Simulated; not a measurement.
# Pd: phonon dispersion

Palladium (Pd, space group Fm3̄m, No. 225), with a = 3.839 Å. Frequencies computed with LDA by linear response on a 4 × 4 × 4 mesh of wavevectors (a plane-wave cutoff of 420 eV and 24 × 24 × 24 k-points), at the computed lattice constants. The density of states beside it is slightly smoothed.

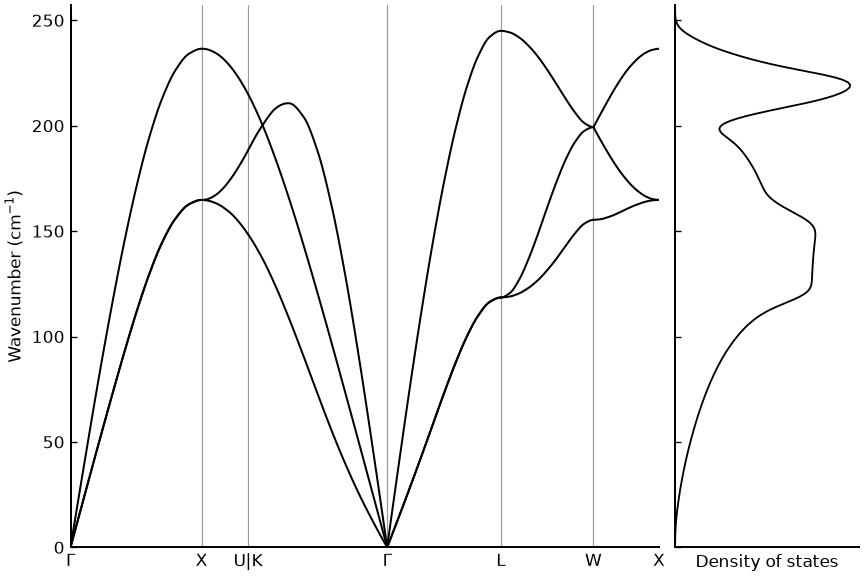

There is one atom in the primitive cell, so all three branches are acoustic. The top of the dispersion is 245 cm⁻¹, reached at L. Half of the modes lie below 153 cm⁻¹, and the density of states is highest near 219 cm⁻¹. Along Γ–X, for example, the two lowest branches coincide: they are the transverse acoustic pair, which reaches 165 cm⁻¹ at X. The slopes of the acoustic branches next to Γ give speeds of sound towards X of 2.6 km/s for the two transverse waves and 4.3 km/s for the longitudinal one.

Measured cost: 4.5 min on 4 threads of Arm Neoverse V2, shared host (DFPT phonons, LDA, Pd, 1 atom, k-mesh 24×24×24, cutoff 420 eV, q-mesh 4×4×4).
